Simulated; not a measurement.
**ZrCl (model structure): convergence and level of theory in optics**

Aim: to see which settings the spectrum of ZrCl (model structure) depends on, and what each costs. The structure is a model built here, which may or may not match a known phase.

Calculated with an electronic-structure code; DFT, PBE, plane-wave PAW, default files, scalar-relativistic, independent-particle optical response without local fields.

### 1. The starting structure

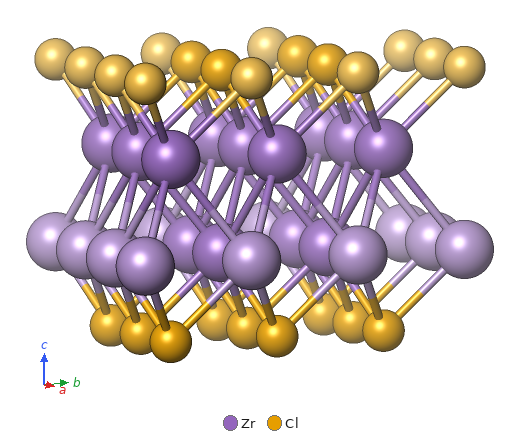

Start, viewed from the side, with the c axis up; zirconium purple, chlorine orange. 2×2×1 cells are drawn. Some periodic images of atoms are drawn too.

The cell holds 4 atoms: 2 Zr and 2 Cl. Cell: a = 3.265 Å, b = 3.265 Å, c = 35.786 Å, α = 90.0°, β = 90.0°, γ = 120.0°. All Br replaced by Cl in a single layer of ZrBr. Vacuum lies along c. The height across the vacuum is the one that the program set for its solve, not the one typed.

### 2. Relaxation

Spectra hang on bond lengths, so the cell is first brought to its minimum.

This step: DFT, PBE, plane-wave PAW, default files, scalar-relativistic, relaxation.

Input file input.yaml:

```yaml
crystal:
  lattice:
    - [3.2646886, 0.0, 0.0]
    - [-1.63234431, 2.82730327, 0.0]
    - [0.0, 0.0, 22.34130055]
  atoms:
    - { symbol: Zr, position: [0.0, 0.0, 0.55217765] }
    - { symbol: Zr, position: [0.33333333, 0.66666667, 0.44782235] }
    - { symbol: Cl, position: [0.0, 0.0, 0.36587472] }
    - { symbol: Cl, position: [0.33333333, 0.66666667, 0.63412528] }
  periodic: [true, true, false]
kpoints:
  mp_grid: { grid: [9, 9, 1] }
scf:
  occupations: { method: fermi_dirac, width: 0.05 }
hamiltonian:
  xc: pbe
  pseudopotentials: { kind: paw }
output:
  forces: true
  stress: true
relax:
  f_tol: 0.02
  max_steps: 50
  cell: {}
```

Started as:

```
dft run input.yaml --threads 4 --pin off --max-ram 8192MiB --backend cpu --events-out ev --progress --plain --runs-dir out
```

Numbers of over 12 decimals in the logs are rounded to 6 here.

Output:

```text
[...]
cell:  # Å, volume = 348.0792 Å³
    - [3.351323, 5.926713853393542e-9, 0]
    - [-1.675662, 2.902331, 0]
    - [0, 0, 35.786133]
  atoms:
    - { symbol: Zr, position: [2.247011088767043e-17, -1.574771755534842e-17, 0.347309] }
    - { symbol: Zr, position: [0.333333, 0.666667, 0.276992] }
    - { symbol: Cl, position: [1.972280080351077e-17, -1.6483857072106216e-17, 0.226706] }
    - { symbol: Cl, position: [0.333333, 0.666667, 0.397594] }
[key lines of the parts left out:]
SCF converged after 6 iterations
Free energy (F): -10531.666010 eV
Fermi energy:    -4.499384 eV
P = ½ c Tr σ = -0.0062 N/m
```

Elapsed: 6.5 s, on 4 threads of AMD EPYC 9R14 (Zen 4), shared host; peak memory 0.72 GiB.

With the open boundary the program solves in a cell lengthened to 35.8 Å along the normal; volumes below are of that cell.

Step by step:

```csv
step,energy less that of the first step (eV),largest force component (eV/Å),volume (Å³)
1,0.0000,1.5665,330.32
2,-0.0837,1.3587,339.87
3,-0.2193,0.1819,345.08
4,-0.2241,0.0174,349.12
5,-0.2244,0.0135,348.08
6*,-0.2248,0.0133,348.08
```

Relaxation steps marked * repeat the geometry before them on a plane-wave basis chosen anew for their cell, so energy and pressure can jump there.

The run keeps the 12 symmetry operations that it works with, so distortions that break them were not tested.

```csv
cell as run,before,after,change
a (Å),3.265,3.351,+2.7 %
b (Å),3.265,3.351,+2.7 %
```

The atoms that moved most (Å, along periodic axes as changes of fractional coordinates times the final cell, across vacuum about the mean position):

```csv
atom,dx,dy,dz,length
Zr2,0.000,0.000,-0.092,0.092
Zr1,0.000,0.000,0.092,0.092
Cl4,0.000,0.000,0.061,0.061
Cl3,0.000,0.000,-0.061,0.061
```

The relaxation ends with a largest force component of 0.013 eV/Å.

### 3. Spectrum

With the density converged, the vertical transitions are summed over the zone.

This step: DFT, PBE, plane-wave PAW, default files, scalar-relativistic, independent-particle optical response without local fields.

Input file input.yaml:

```yaml
crystal:
  lattice:
    - [3.3513234838, 5.9e-09, 0.0]
    - [-1.675661747, 2.9023312703, 0.0]
    - [0.0, 0.0, 21.12]
  atoms:
    - { symbol: Zr, position: [0.0, 0.0, 0.5595733213] }
    - { symbol: Zr, position: [0.3333333333, 0.6666666667, 0.4404266787] }
    - { symbol: Cl, position: [0.0, 0.0, 0.3552220113] }
    - { symbol: Cl, position: [0.3333333333, 0.6666666667, 0.6447779887] }
kpoints:
  mp_grid: { grid: [12, 12, 1] }
scf:
  occupations: { method: fermi_dirac, width: 0.05 }
hamiltonian:
  xc: pbe
  pseudopotentials: { kind: paw }
output:
  optics:
    e_range: [0, 10]
    de: 0.05
    sigma: 0.1
    drude_damping: 0.03
    nscf_kmesh: { grid: [21, 21, 1] }
    bands: { spectra_wanted_up_to: 10 }
```

Output:

```text
[...]
Crystal: 4 atoms, lattice volume = 205.427 Å³
Basis set: ecut = 420 eV, 4043 PW (Γ)
Bands: 23, of which v1, the nominal top of the filled ones, is band 19 counted from 1 (18 counted from 0)
[...]
k-points: 19 of 144
[...]
SCF 1 converged in 10 iterations: F = -10531.666442 eV  dr2 = 9.36e-12
[...]
SCF converged after 10 iterations
Free energy (F): -10531.666442 eV
[...]
Fermi energy:    1.901837 eV
[...]
(head of the table of spectra)
# intraband_term = drude
# n_periodic_directions = 2
# eps1_interband_at_0(xx yy zz xy xz yz) = 29.887285 29.887285 7.027432 0.000000 0.000000 -0.000000
# eps1_interband_at_0_completed(xx yy zz) = 29.914728 29.914728 7.051556
# k_sum = mesh_cells
# eps2_relative_error = 0.0041
# drude_weight_relative_error = 0.0057
# eps1_interband_at_0_relative_error = 0.0072
# f_sum_interband_n_eff(xx yy zz) = 29.015851 29.015851 29.791398
# f_sum_interband_n_eff_momentum_only(xx yy zz) = 31.250507 31.250507 32.123120
# fermi_ev = 1.896754
# fermi_mp_grid = 21 21 1
# fermi_mp_shift = 0 0 0
# occupation_method = fermi_dirac
# smearing_width_ev = 5e-2
# drude_damping_ev = 3e-2
# drude_plasma_energy_squared_ev2(xx yy zz xy xz yz) = 3.187317 3.187317 0.000000 -0.000000 0.000000 0.000000
# drude_plasma_energy_ev(xx yy zz) = 1.785306 1.785306 0.000000
# f_sum_intraband_n_eff(xx yy zz) = 0.474863 0.474863 0.000000
# f_sum_n_eff(xx yy zz) = 29.490714 29.490714 29.791398 of n_electrons = 38.000000
```

Elapsed: 29 s, on 4 threads; peak memory 1.5 GiB.

This step gave:

```
strongest absorbance peak                           : 7.969 eV
peak absorbance                                     : 17.34 %
bands summed                                        : 56
spectra valid up to                                 : 15.50 eV
program's estimate of the k-sum error in Im epsilon : 0.41 %
electrons in the f-sum                              : 29.49
```

The absorbance of the free sheet, E ∥ x or y has structure finer than the step of the table below, so its rows give means over 0.5 eV, whole bins alone (the curve runs from 0.3 to 10 eV). Peaks (eV: height): 1.10: 12.6, 1.85: 16.9, 4.20: 16.9, 5.60: 13.5, 7.50: 16.1, 7.95: 17.3, 8.70: 16.5.

Absorbance of the free sheet, E ∥ x or y against photon energy; means over each step:

```csv
photon energy (eV),"absorbance of the free sheet, E ∥ x or y (%)"
1.0,9.52
1.5,10.3
2.0,12.3
2.5,6.32
3.0,6.29
3.5,5.20
4.0,12.9
4.5,12.8
5.0,11.1
5.5,12.4
6.0,5.51
6.5,5.19
7.0,9.63
7.5,14.8
8.0,15.2
8.5,14.4
9.0,14.1
9.5,10.3
```

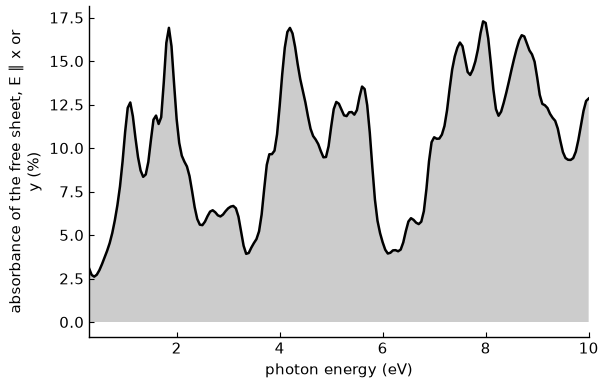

Absorbance of the free sheet, E ∥ x or y, plotted against photon energy.

### 4. Functional LDA

Another local or semilocal functional on the same cell shows how much of the result is the choice of functional.

This step: DFT, LDA, plane-wave PAW, default files, scalar-relativistic, independent-particle optical response without local fields.

input.yaml: that of step 3 with these lines changed.

```diff
@@ -15,3 +15,3 @@
 hamiltonian:
-  xc: pbe
+  xc: lda
   pseudopotentials: { kind: paw }
```

Output:

```text
[...]
Crystal: 4 atoms, lattice volume = 205.427 Å³
Basis set: ecut = 420 eV, 4043 PW (Γ)
Bands: 23, of which v1, the nominal top of the filled ones, is band 19 counted from 1 (18 counted from 0)
[...]
k-points: 19 of 144
[...]
SCF 1 converged in 11 iterations: F = -10248.168006 eV  dr2 = 5.18e-13
[...]
SCF converged after 11 iterations
Free energy (F): -10248.168006 eV
[...]
Fermi energy:    1.627045 eV
[...]
(head of the table of spectra)
# intraband_term = drude
# n_periodic_directions = 2
[...]
# eps1_interband_at_0_completed(xx yy zz) = 32.618643 32.618643 7.080278
# k_sum = mesh_cells
# eps2_relative_error = 0.0042
# drude_weight_relative_error = 0.0054
# eps1_interband_at_0_relative_error = 0.0082
# f_sum_interband_n_eff(xx yy zz) = 28.922439 28.922439 29.725975
# f_sum_interband_n_eff_momentum_only(xx yy zz) = 31.280908 31.280908 32.188623
# fermi_ev = 1.621684
# fermi_mp_grid = 21 21 1
# fermi_mp_shift = 0 0 0
# occupation_method = fermi_dirac
# smearing_width_ev = 5e-2
# drude_damping_ev = 3e-2
[...]
# drude_plasma_energy_ev(xx yy zz) = 1.795347 1.795347 0.000000
# f_sum_intraband_n_eff(xx yy zz) = 0.480219 0.480219 0.000000
# f_sum_n_eff(xx yy zz) = 29.402658 29.402658 29.725975 of n_electrons = 38.000000
```

It took 28 s on 4 threads; peak memory 1.5 GiB; 1.8 min of CPU time.

Numbers from this step:

```
strongest absorbance peak                           : 7.370 eV
peak absorbance                                     : 18.03 %
bands summed                                        : 55
spectra valid up to                                 : 15.09 eV
program's estimate of the k-sum error in Im epsilon : 0.42 %
electrons in the f-sum                              : 29.40
```

The absorbance of the free sheet has structure finer than the step of the table below, so its rows give means over 0.5 eV, whole bins alone (the curve runs from 0.3 to 10 eV). Peaks (eV: height): base run 1.10: 12.6, 1.85: 16.9, 4.20: 16.9, 5.60: 13.5, 7.50: 16.1, 7.95: 17.3, 8.70: 16.5; functional LDA 1.80: 16.9, 4.15: 16.9, 5.20: 13.6, 7.35: 18.0, 7.85: 17.7, 8.70: 16.8, 9.85: 12.7.

The runs together. Absorbance of the free sheet against photon energy; means over each step:

```csv
photon energy (eV),base run (%),functional LDA (%)
1.0,9.52,9.72
1.5,10.3,10.9
2.0,12.3,11.8
2.5,6.32,6.33
3.0,6.29,6.21
3.5,5.20,5.78
4.0,12.9,14.1
4.5,12.8,12.3
5.0,11.1,11.8
5.5,12.4,12.0
6.0,5.51,4.95
6.5,5.19,5.86
7.0,9.63,11.5
7.5,14.8,16.1
8.0,15.2,15.0
8.5,14.4,14.6
9.0,14.1,13.7
9.5,10.3,10.5
```

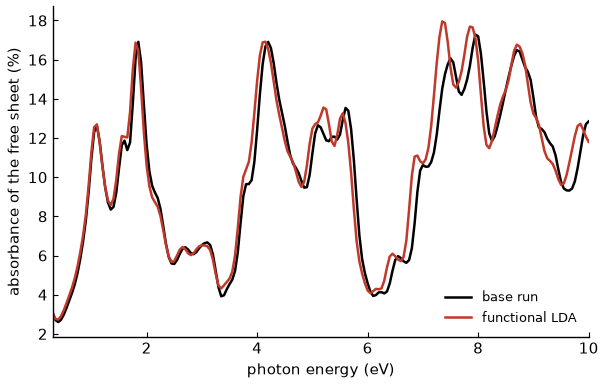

Absorbance of the free sheet against photon energy.

The strongest peak goes from 7.97 to 7.37 eV, at about the same cost.

### 5. Summary of results

- strongest absorbance peak: 7.97 eV
- peak absorbance: 17.3 %

What this shows: In the base run the highest peak of the absorbance, the carriers’ rise at the lowest energies apart, is 17.3 % of normally incident light, at 7.97 eV (E ∥ x, up to 10 eV). The carriers' damping of 0.03 eV is typed, not computed; it shapes the response at the lowest energies. The run has no spin polarisation; magnetic order or correlation, untested here, could change the spectrum. In the base run the cell is 21.1 Å high, and the in-plane polarisability is (ε − 1) times that height over 4π; a run in another cell uses its own height. The Fermi-Dirac width of 0.05 eV acts as an electron temperature of 580 K in the carriers' term.

[Logs are printed without paths, hosts, clocks, repeated set-up lines and the standing remarks that a program may print on its own settings, such as how far it seeks lower states.]

[Hosts, paths, dates, database ids (printed as entryN), source tags and the programs' standing remarks are cut or masked in the printed files.]
